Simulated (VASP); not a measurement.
# How PAW data sets and SCF threshold change a VASP run on SnO (Romarchite), part 2 of 2

Aim: find what the PAW data sets and SCF threshold change for SnO (Romarchite), and what they cost. The atoms are off their equilibrium sites, so that forces can be compared too. The series runs use PBE. The atoms of the start are displaced at random from the sites of a P4/nmm cell.

VASP 6.6.1, plane waves and PAW; the level of theory is named at each step.

Still holding for the runs below: Spin-orbit coupling is off here; with elements this heavy it splits and shifts levels by tenths of an eV or more.

So far. Step 5 (PAW data sets: GW 64: Sn d GW O GW): With 40 valence electrons the pressure is 5.91 GPa, +0.10 GPa from the first of the series, after 14 cycles in 40 s. Step 6 (PAW data sets: hard 64: Sn d O h): With 40 valence electrons the pressure is 6.46 GPa, +0.66 GPa from the first of the series, after 15 cycles in 80 s.

### 7. PAW data sets: soft 64: Sn d O s

This step: PBE; plane waves and PAW (Sn_d, O_s) (VASP 6.6.1).

Input file INCAR:

```
SYSTEM = SnO
PREC = Accurate
ENCUT = 400
EDIFF = 1E-06
NELM = 100
ISMEAR = -1
SIGMA = 0.05
LREAL = .FALSE.
ALGO = Normal
GGA = PE
NBANDS = 26
LORBIT = 11
LWAVE = .FALSE.
LCHARG = .FALSE.
KPAR = 4
ISIF = 2
```

Input file POSCAR:

```
SnO
1.0
    3.7986000000      0.0000000000      0.0000000000
    0.0000000000      3.7986000000      0.0000000000
    0.0000000000      0.0000000000      4.8408000000
Sn O
2 2
Direct
    0.4957240000      0.0101690000      0.2364060000
    0.0009760000      0.4802140000      0.7682650000
    0.0023620000      0.0079720000      0.0121040000
    0.5031430000      0.5022500000      0.0040270000
```

Input file KPOINTS:

```
Automatic mesh
0
Gamma
6 6 5
0 0 0
```

PAW data sets: Sn_d and O_s (PBE family, release 64).

Run with:

```bash
mpirun -np 4 vasp_std
```

Log:

```text
[... set-up lines as in an earlier step ...]
 entering main loop
       N       E                     dE             d eps       ncg     rms          rms(c)
DAV:   1     0.351201860114E+03    0.35120E+03   -0.17724E+04  4826   0.202E+03
DAV:   2     0.141505665127E+02   -0.33705E+03   -0.32950E+03  4892   0.484E+02
DAV:   3    -0.250373730486E+02   -0.39188E+02   -0.38900E+02  5428   0.167E+02
DAV:   4    -0.262865332889E+02   -0.12492E+01   -0.12477E+01  5588   0.327E+01
[...]
DAV:  13    -0.225913707996E+02   -0.14044E-05   -0.78264E-05  6488   0.906E-02    0.219E-02
DAV:  14    -0.225913701897E+02    0.61000E-06   -0.15711E-05  5868   0.572E-02    0.402E-03
DAV:  15    -0.225913706788E+02   -0.48917E-06   -0.27676E-06  5206   0.132E-02
   1 F= -.22591371E+02 E0= -.22590776E+02  d E =-.118871E-02
```

Elapsed: 23 s, on 4 MPI ranks of Intel Xeon 6975P-C (Granite Rapids), shared host; peak memory 0.88 GiB.

Parts of OUTCAR (step 7):

```text
  Total        3.0830488      2.6657687      2.5031024     -0.0083341     -0.8374560      0.1516104
  in kB       70.7174694     61.1461033     57.4149410     -0.1911627    -19.2091566      3.4775646
  external PRESSURE =      63.0928379 kB  Pullay stress =       0.0000000 kB

 POSITION                                       TOTAL-FORCE (eV/Angst)
 -----------------------------------------------------------------------------------
      1.88306      0.03863      1.14439         0.170748     -0.269985      1.123064
      0.00371      1.82414      3.71902         0.007354      0.535443     -0.779144
      0.00897      0.03028      0.05859        -0.113318     -0.407288     -0.263450
      1.91124      1.90785      0.01949        -0.064784      0.141830     -0.080470
 -----------------------------------------------------------------------------------
    total drift:                                0.000557     -0.000047     -0.001116

  FREE ENERGIE OF THE ION-ELECTRON SYSTEM (eV)
  ---------------------------------------------------
  free  energy   TOTEN  =       -22.5913706788 eV

  energy  without entropy=      -22.5901819671  energy(sigma->0) =      -22.59077632

[... 1 part as in an earlier step ...]

[... 2 further parts left out ...]
[key lines of the parts left out:]
E-fermi :   7.4934
```

With 40 valence electrons the pressure is 6.31 GPa, +0.51 GPa from the first of the series, after 15 cycles in 23 s.

### 8. The PAW data sets series as a table

This step: convergence of PBE results with the datasets; plane waves and PAW (VASP 6.6.1).

This step runs nothing: it gathers the runs above.

Differences are taken from the run with recommended 64: Sn_d O. Results of the series, by row:

| setting | status | pressure (GPa) | largest force difference (meV/Å) | gap (eV) | SCF cycles | wall time (s) |
| --- | --- | --- | --- | --- | --- | --- |
| minimal 64: Sn O, 520 eV | converged | 5.804 | 73.75 | 0.1767 | 14 | 13.6 |
| recommended 64: Sn_d O, 520 eV | converged | 6.356 | 0 | 0.1752 | 14 | 22 |
| recommended 54: Sn_d O, 520 eV | converged | 6.356 | 0 | 0.1752 | 14 | 30 |
| gw 64: Sn_d_GW O_GW, 540 eV | converged | 5.907 | 108.1 | 0.1636 | 14 | 40 |
| hard 64: Sn_d O_h, 1000 eV | converged | 6.461 | 7.666 | 0.1758 | 15 | 80 |
| soft 64: Sn_d O_s, 400 eV | converged | 6.309 | 14.1 | 0.1747 | 15 | 23 |

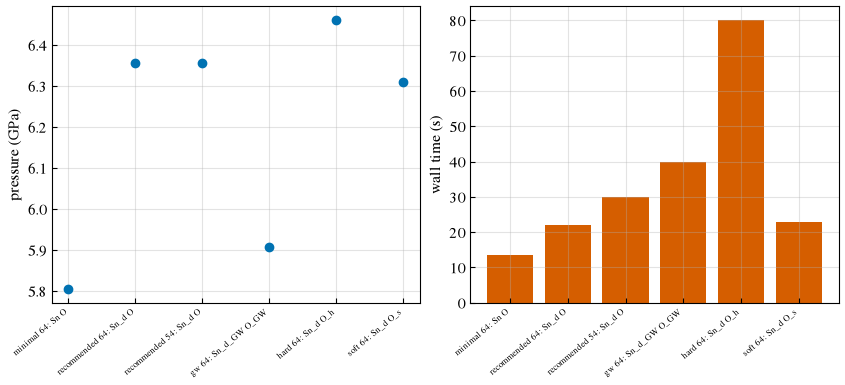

The pressure and the wall time by setting.

### 9. SCF threshold: EDIFF = 0.01

This step: PBE; plane waves and PAW (Sn_d, O) (VASP 6.6.1).

EDIFF stops the electronic loop; forces need it tighter than energies do.

INCAR, as its differences from that of step 7:

```diff
@@ -2,4 +2,4 @@
 PREC = Accurate
-ENCUT = 400
-EDIFF = 1E-06
+ENCUT = 520
+EDIFF = 0.01
 NELM = 100
```

POSCAR is that of step 7.

KPOINTS is that of step 7.

PAW data sets: Sn_d and O (PBE family, release 64).

Run with:

```bash
mpirun -np 4 vasp_std
```

Log:

```text
[... set-up lines as in an earlier step ...]
 entering main loop
       N       E                     dE             d eps       ncg     rms          rms(c)
[... 7 cycles as in an earlier step ...]
DAV:   8    -0.226106871791E+02    0.70857E-02   -0.34639E-01  7068   0.458E+00    0.864E-01
DAV:   9    -0.225991712650E+02    0.11516E-01   -0.72918E-02  5524   0.302E+00    0.222E-01
DAV:  10    -0.226003066653E+02   -0.11354E-02   -0.83751E-03  2492   0.109E+00
   1 F= -.22600307E+02 E0= -.22599739E+02  d E =-.113486E-02
```

The job ended after 15 s (4 MPI ranks; peak memory 1 GiB).

Parts of OUTCAR (step 9):

```text
   NELECT =      40.0000    total number of electrons

 E-fermi :   7.3242

 k-point     1 :       0.0000    0.0000    0.0000
  band No.  band energies     occupation
    ...
     16       0.8217      2.00000
     17       3.6040      2.00000
     18       3.8382      2.00000
     19       3.9399      2.00000
     20       7.2238      1.76310
     21       9.2911      0.00000
     22      11.4386      0.00000
     23      12.0448      0.00000
     24      12.0915      0.00000
     25      12.9486      0.00000
    ...

  Total        2.8100404      2.3950770      2.3223154     -0.0084139     -0.8075069      0.1463326
  in kB       64.4553370     54.9371074     53.2681376     -0.1929933    -18.5221990      3.3565053
  external PRESSURE =      57.5535273 kB  Pullay stress =       0.0000000 kB

 POSITION                                       TOTAL-FORCE (eV/Angst)
 -----------------------------------------------------------------------------------
      1.88306      0.03863      1.14439         0.166756     -0.262984      1.119940
      0.00371      1.82414      3.71902         0.006866      0.521627     -0.764325
      0.00897      0.03028      0.05859        -0.108975     -0.396826     -0.271947
      1.91124      1.90785      0.01949        -0.064647      0.138184     -0.083668
 -----------------------------------------------------------------------------------
    total drift:                                0.002261      0.002035      0.006995

  FREE ENERGIE OF THE ION-ELECTRON SYSTEM (eV)
  ---------------------------------------------------
  free  energy   TOTEN  =       -22.6003066653 eV

  energy  without entropy=      -22.5991718025  energy(sigma->0) =      -22.59973923

[... 8 parts as in an earlier step ...]

[... 9 further parts left out ...]
```

This step gave:

| Item | Value |
| --- | --- |
| SCF cycles | 10 |
| free energy (TOTEN) | -22.60 eV |
| energy at zero smearing | -22.60 eV |
| Fermi energy | 7.324 eV |
| pressure | 5.755 GPa |
| gap on the k-mesh | 0.1846 eV |
| least direct gap on the k-mesh | 1.945 eV |

The series starts at -5.6499 eV an atom and 5.76 GPa, after 10 cycles in 15 s.

### 10. SCF threshold: EDIFF = 0.001

INCAR, as its differences from that of step 9:

```diff
@@ -3,3 +3,3 @@
 ENCUT = 520
-EDIFF = 0.01
+EDIFF = 0.001
 NELM = 100
```

POSCAR is that of step 9.

KPOINTS is that of step 9.

Run with:

```bash
mpirun -np 4 vasp_std
```

Log:

```text
[... set-up lines as in an earlier step ...]
 entering main loop
       N       E                     dE             d eps       ncg     rms          rms(c)
[... 8 cycles as in an earlier step ...]
DAV:   9    -0.225994040448E+02    0.11294E-01   -0.75136E-02  7348   0.302E+00    0.243E-01
DAV:  10    -0.226007257534E+02   -0.13217E-02   -0.93224E-03  5514   0.933E-01    0.141E-01
DAV:  11    -0.226004011311E+02    0.32462E-03   -0.14711E-03  2714   0.494E-01
   1 F= -.22600401E+02 E0= -.22599808E+02  d E =-.118586E-02
```

The job ended after 19 s (4 MPI ranks; peak memory 1 GiB; 65 s of CPU time).

Parts of OUTCAR (step 10):

```text
  Total        3.3226855      2.9055705      2.7791374     -0.0083402     -0.8112177      0.1459733
  in kB       76.2141393     66.6465600     63.7464993     -0.1913031    -18.6073163      3.3482638
  external PRESSURE =      68.8690662 kB  Pullay stress =       0.0000000 kB

 POSITION                                       TOTAL-FORCE (eV/Angst)
 -----------------------------------------------------------------------------------
      1.88306      0.03863      1.14439         0.166343     -0.260538      1.117435
      0.00371      1.82414      3.71902         0.007294      0.520051     -0.774956
      0.00897      0.03028      0.05859        -0.109476     -0.397354     -0.264658
      1.91124      1.90785      0.01949        -0.064161      0.137841     -0.077821
 -----------------------------------------------------------------------------------
    total drift:                                0.001819      0.000760     -0.005532

  FREE ENERGIE OF THE ION-ELECTRON SYSTEM (eV)
  ---------------------------------------------------
  free  energy   TOTEN  =       -22.6004011311 eV

  energy  without entropy=      -22.5992152677  energy(sigma->0) =      -22.59980820

[... 2 parts as in an earlier step ...]

[... 1 further part left out ...]
[key lines of the parts left out:]
E-fermi :   7.3297
```

Against the run before the energy moves by -0.02 meV an atom and the pressure by +1.13 GPa, after 11 cycles in 19 s.

### 11. SCF threshold: EDIFF = 1E-04

INCAR, as its differences from that of step 10:

```diff
@@ -3,3 +3,3 @@
 ENCUT = 520
-EDIFF = 0.001
+EDIFF = 1E-04
 NELM = 100
```

POSCAR is that of step 10.

KPOINTS is that of step 10.

Run with:

```bash
mpirun -np 4 vasp_std
```

Log:

```text
[... set-up lines as in an earlier step ...]
 entering main loop
       N       E                     dE             d eps       ncg     rms          rms(c)
[... 9 cycles as in an earlier step ...]
DAV:  10    -0.226007416157E+02   -0.13351E-02   -0.94381E-03  6784   0.933E-01    0.141E-01
DAV:  11    -0.226004457957E+02    0.29582E-03   -0.18085E-03  7408   0.442E-01    0.295E-02
DAV:  12    -0.226004921494E+02   -0.46354E-04   -0.40312E-04  4914   0.122E-01
   1 F= -.22600492E+02 E0= -.22599891E+02  d E =-.120290E-02
```

Wall time 24 s (4 MPI ranks); peak memory 1 GiB; 80 s of CPU time.

From OUTCAR (step 11):

```text
  Total        3.0871593      2.6663659      2.4863363     -0.0081667     -0.8149416      0.1466973
  in kB       70.8117549     61.1598002     57.0303703     -0.1873232    -18.6927331      3.3648714
  external PRESSURE =      63.0006418 kB  Pullay stress =       0.0000000 kB

 POSITION                                       TOTAL-FORCE (eV/Angst)
 -----------------------------------------------------------------------------------
      1.88306      0.03863      1.14439         0.166383     -0.260752      1.116893
      0.00371      1.82414      3.71902         0.007752      0.522314     -0.771820
      0.00897      0.03028      0.05859        -0.110245     -0.401067     -0.265315
      1.91124      1.90785      0.01949        -0.063889      0.139505     -0.079758
 -----------------------------------------------------------------------------------
    total drift:                                0.000556      0.000062     -0.000423

  FREE ENERGIE OF THE ION-ELECTRON SYSTEM (eV)
  ---------------------------------------------------
  free  energy   TOTEN  =       -22.6004921494 eV

  energy  without entropy=      -22.5992892479  energy(sigma->0) =      -22.59989070

[... 2 parts as in an earlier step ...]

[... 1 further part left out ...]
[key lines of the parts left out:]
E-fermi :   7.3312
```

Against the run before the energy moves by -0.02 meV an atom and the pressure by -0.59 GPa, after 12 cycles in 24 s.

### 12. SCF threshold: EDIFF = 1E-05

INCAR, as its differences from that of step 11:

```diff
@@ -3,3 +3,3 @@
 ENCUT = 520
-EDIFF = 1E-04
+EDIFF = 1E-05
 NELM = 100
```

POSCAR is that of step 11.

KPOINTS is that of step 11.

Run with:

```bash
mpirun -np 4 vasp_std
```

Log:

```text
[... set-up lines as in an earlier step ...]
 entering main loop
       N       E                     dE             d eps       ncg     rms          rms(c)
[... 12 cycles as in an earlier step ...]
DAV:  13    -0.226004820792E+02    0.10314E-04   -0.74866E-05  5660   0.103E-01    0.424E-03
DAV:  14    -0.226004822013E+02   -0.12209E-06   -0.76072E-06  2574   0.202E-02
   1 F= -.22600482E+02 E0= -.22599887E+02  d E =-.119020E-02
```

The job ended after 28 s (4 MPI ranks; peak memory 1 GiB; 94 s of CPU time).

OUTCAR, selected parts (step 12):

```text
  Total        3.1023180      2.6837910      2.5215953     -0.0081637     -0.8108098      0.1461119
  in kB       71.1594565     61.5594892     57.8391239     -0.1872539    -18.5979600      3.3514445
  external PRESSURE =      63.5193565 kB  Pullay stress =       0.0000000 kB

 POSITION                                       TOTAL-FORCE (eV/Angst)
 -----------------------------------------------------------------------------------
      1.88306      0.03863      1.14439         0.166106     -0.260475      1.114709
      0.00371      1.82414      3.71902         0.007639      0.521325     -0.769570
      0.00897      0.03028      0.05859        -0.109936     -0.400079     -0.265419
      1.91124      1.90785      0.01949        -0.063809      0.139229     -0.079720
 -----------------------------------------------------------------------------------
    total drift:                                0.000556     -0.000022     -0.000340

  FREE ENERGIE OF THE ION-ELECTRON SYSTEM (eV)
  ---------------------------------------------------
  free  energy   TOTEN  =       -22.6004822013 eV

  energy  without entropy=      -22.5992920025  energy(sigma->0) =      -22.59988710

[... 2 parts as in an earlier step ...]

[... 1 further part left out ...]
[key lines of the parts left out:]
E-fermi :   7.3310
```

Against the run before the energy stays within 0.01 meV an atom; the pressure moves by +0.05 GPa, after 14 cycles in 28 s.

### 13. SCF threshold: EDIFF = 1E-06

INCAR, as its differences from that of step 12:

```diff
@@ -3,3 +3,3 @@
 ENCUT = 520
-EDIFF = 1E-05
+EDIFF = 1E-06
 NELM = 100
```

POSCAR is that of step 12.

KPOINTS is that of step 12.

Run with:

```bash
mpirun -np 4 vasp_std
```

Log:

```text
[... set-up lines as in an earlier step ...]
 entering main loop
       N       E                     dE             d eps       ncg     rms          rms(c)
[... 14 cycles as in an earlier step ...]
   1 F= -.22600482E+02 E0= -.22599887E+02  d E =-.119020E-02
```

Elapsed: 23 s, on 4 MPI ranks; peak memory 1 GiB.

From OUTCAR (step 13):

```text
[... 6 parts as in an earlier step ...]

[... 1 further part left out ...]
[key lines of the parts left out:]
E-fermi :   7.3310
```

Against the run before the energy stays within 0.01 meV an atom and the pressure within 0.01 GPa, after 14 cycles in 23 s.

### 14. SCF threshold: EDIFF = 1E-08

INCAR, as its differences from that of step 13:

```diff
@@ -3,3 +3,3 @@
 ENCUT = 520
-EDIFF = 1E-06
+EDIFF = 1E-08
 NELM = 100
```

POSCAR is that of step 13.

KPOINTS is that of step 13.

Run with:

```bash
mpirun -np 4 vasp_std
```

Log:

```text
[... set-up lines as in an earlier step ...]
 entering main loop
       N       E                     dE             d eps       ncg     rms          rms(c)
[... 13 cycles as in an earlier step ...]
DAV:  14    -0.226004823032E+02   -0.18172E-06   -0.81697E-06  5220   0.196E-02    0.602E-03
DAV:  15    -0.226004822704E+02    0.32793E-07   -0.15565E-06  7790   0.162E-02    0.204E-03
DAV:  16    -0.226004823375E+02   -0.67041E-07   -0.25568E-07  5506   0.411E-03    0.111E-03
DAV:  17    -0.226004823821E+02   -0.44634E-07   -0.86106E-08  5532   0.305E-03    0.298E-04
DAV:  18    -0.226004824019E+02   -0.19831E-07   -0.11924E-08  2940   0.929E-04    0.989E-05
DAV:  19    -0.226004824012E+02    0.69303E-09   -0.21921E-09  2504   0.641E-04
   1 F= -.22600482E+02 E0= -.22599887E+02  d E =-.119084E-02
```

Elapsed: 38 s, on 4 MPI ranks; peak memory 1.1 GiB; 2.2 min of CPU time.

OUTCAR, selected parts (step 14):

```text
  Total        3.1110435      2.6922315      2.5318985     -0.0081589     -0.8112936      0.1461900
  in kB       71.3595986     61.7530931     58.0754529     -0.1871460    -18.6090577      3.3532339
  external PRESSURE =      63.7293815 kB  Pullay stress =       0.0000000 kB

 POSITION                                       TOTAL-FORCE (eV/Angst)
 -----------------------------------------------------------------------------------
      1.88306      0.03863      1.14439         0.166098     -0.260504      1.114783
      0.00371      1.82414      3.71902         0.007653      0.521419     -0.769943
      0.00897      0.03028      0.05859        -0.109948     -0.400087     -0.265188
      1.91124      1.90785      0.01949        -0.063804      0.139172     -0.079652
 -----------------------------------------------------------------------------------
    total drift:                                0.000533      0.000083     -0.000099

  FREE ENERGIE OF THE ION-ELECTRON SYSTEM (eV)
  ---------------------------------------------------
  free  energy   TOTEN  =       -22.6004824012 eV

  energy  without entropy=      -22.5992915650  energy(sigma->0) =      -22.59988698

[... 2 parts as in an earlier step ...]

[... 1 further part left out ...]
[key lines of the parts left out:]
E-fermi :   7.3311
```

Against the run before the energy stays within 0.01 meV an atom; the pressure moves by +0.02 GPa, after 19 cycles in 38 s.

### 15. The SCF threshold series as a table

This step: convergence of PBE results with the threshold; plane waves and PAW (VASP 6.6.1).

Derived from the runs above.

Differences are taken from the run with EDIFF = 1E-08. Results of the series, by row:

| setting | status | energy less the reference (meV/atom) | pressure (GPa) | largest force difference (meV/Å) | gap (eV) | SCF cycles | wall time (s) |
| --- | --- | --- | --- | --- | --- | --- | --- |
| EDIFF = 0.01 | converged | 0.03694 | 5.755 | 6.759 | 0.1846 | 10 | 14.6 |
| EDIFF = 0.001 | converged | 0.0197 | 6.887 | 5.013 | 0.1763 | 11 | 18.8 |
| EDIFF = 1E-04 | converged | -9.30e-4 | 6.3 | 2.11 | 0.1736 | 12 | 24 |
| EDIFF = 1E-05 | converged | -3.00e-5 | 6.352 | 0.373 | 0.1752 | 14 | 28 |
| EDIFF = 1E-06 | converged | -5.50e-5 | 6.356 | 0.459 | 0.1752 | 14 | 23 |
| EDIFF = 1E-08 | converged | 0 | 6.373 | 0 | 0.1752 | 19 | 38 |

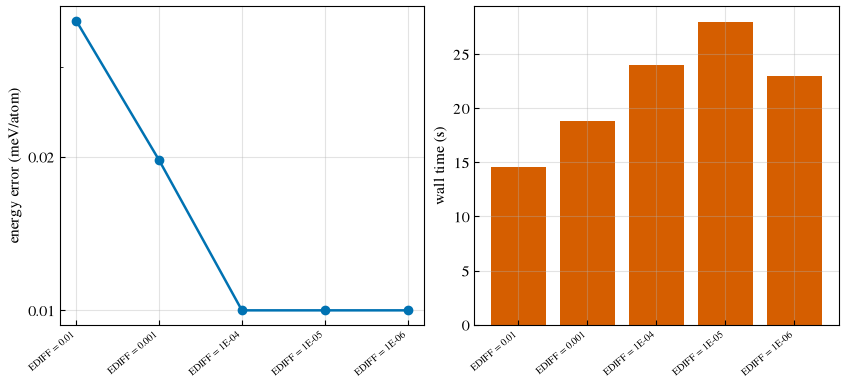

The energy error in size, against the reference run (errors under 0.01 are drawn at 0.01), and the wall time by setting.

### 16. Outcome

- spread of the pressure over the PAW data sets: 0.657 GPa
- SCF threshold from which the energy stays within 10 meV/atom of the reference: EDIFF = 0.01
- SCF threshold from which the energy stays within 1 meV/atom of the reference: EDIFF = 0.01
- SCF threshold from which the pressure stays within 0.2 GPa of the reference: EDIFF = 1E-04
- spread of the pressure over the SCF threshold: 1.13 GPa
- spread of the energy over the SCF threshold: 0.0379 meV/atom

The choice of data set moves the pressure between 5.80 GPa (minimal 64: Sn O) and 6.46 GPa (hard 64: Sn_d O_h); the cutoffs differ too (1000, 400, 520 and 540 eV). The gap moves by up to 0.01 eV. From EDIFF = 0.01 on, the energy stays within 1 meV an atom of the reference, at 38 % of its time. The pressure holds within 0.2 GPa from EDIFF = 1E-04 on. The loosest stop saves 9 of 19 cycles and costs +0.0 meV an atom, -0.62 GPa, 6.8 meV/Å in forces. Data sets differ in their zero of energy, so energies are not compared.

[Lines on the potential files, build, host, timing and source positions are cut from VASP's logs without a mark.]

[Logs are printed without paths, hosts, clocks, repeated set-up lines and the standing remarks that a program may print on its own settings, such as how far it seeks lower states.]

[Hosts, paths, dates, database ids (printed as entryN), source tags and the programs' standing remarks are cut or masked in the printed files.]

[A measured line is paired with the nearest computed mode of its activity, which favours agreement.]

[In band tables of VASP the shares of atoms and orbitals are scaled to a sum of 1 inside the atoms' spheres.]
